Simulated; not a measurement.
# ZrPbO3: the cost of one run

Method: DFT PBEsol, scalar-relativistic, plane waves, PAW.

3 further runs of the same task are left out: 3 set aside as unsound or not needed.

## Step 1: Starting point

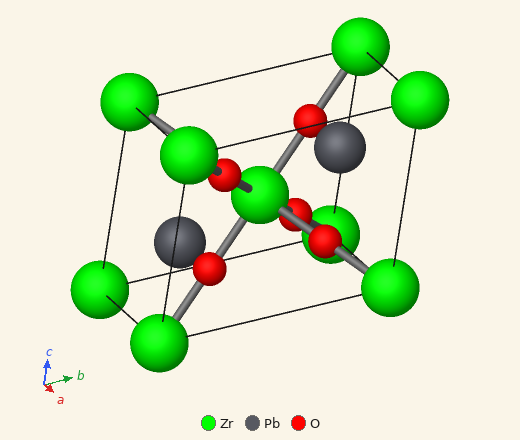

The starting structure, seen slightly off an axis (zirconium green, lead dark grey, oxygen red). Atoms on the faces are drawn again on the opposite ones.

Coordinates:

```
Zr Pb O
1.0
    -4.14129    0.00000   -4.14129
     0.00000   -4.14129   -4.14129
    -4.14129   -4.14129    0.00000
Zr Pb O
2 2 6
Cartesian
  0.0000 0.0000 0.0000
  -4.1413 -4.1413 -4.1413
  -2.0706 -2.0706 -2.0706
  -6.2119 -6.2119 -6.2119
  -2.0706 -4.1413 -4.1413
  -6.2119 -4.1413 -4.1413
  -4.1413 -4.1413 -6.2119
  -4.1413 -4.1413 -2.0706
  -4.1413 -2.0706 -4.1413
  -4.1413 -6.2119 -4.1413
```

It goes back to an entry of the Materials Project, which need not be the stable form.

It is built from the cell relaxed beforehand with the same method (14.20 Å³/atom).

## Step 2: The undisturbed cell

File input.yaml:

```yaml
crystal:
  lattice:
    - [-4.1412871249, 0.0, -4.1412871249]
    - [0.0, -4.1412871249, -4.1412871249]
    - [-4.1412871249, -4.1412871249, 0.0]
  atoms:
    - { symbol: Zr, position: [0.0, 0.0, 0.0] }
    - { symbol: Zr, position: [0.5, 0.5, 0.5] }
    - { symbol: Pb, position: [0.25, 0.25, 0.25] }
    - { symbol: Pb, position: [0.75, 0.75, 0.75] }
    - { symbol: O, position: [0.25, 0.75, 0.25] }
    - { symbol: O, position: [0.75, 0.25, 0.75] }
    - { symbol: O, position: [0.75, 0.75, 0.25] }
    - { symbol: O, position: [0.25, 0.25, 0.75] }
    - { symbol: O, position: [0.75, 0.25, 0.25] }
    - { symbol: O, position: [0.25, 0.75, 0.75] }
basis:
  ecutwfc: 420
kpoints:
  mp_grid: { grid: [6, 6, 6] }
hamiltonian:
  xc: pbesol
scf:
  occupations: { method: gaussian, width: 0.05 }
output:
  forces: true
  stress: true
  eigenvalues: true
  write_density: true
  write_potential: true
  elf: true
  volumetric_format: npy
```

Command:

```
> dft run input.yaml --threads 2 --pin off --max-ram 5120MiB --backend cpu --events-out ev --progress --plain --runs-dir out
```

**Question.** How long does this run take on 2 threads of Arm Neoverse V1, shared host, and how much memory does it need?

About 11 s, with a peak of 0.48 GiB.
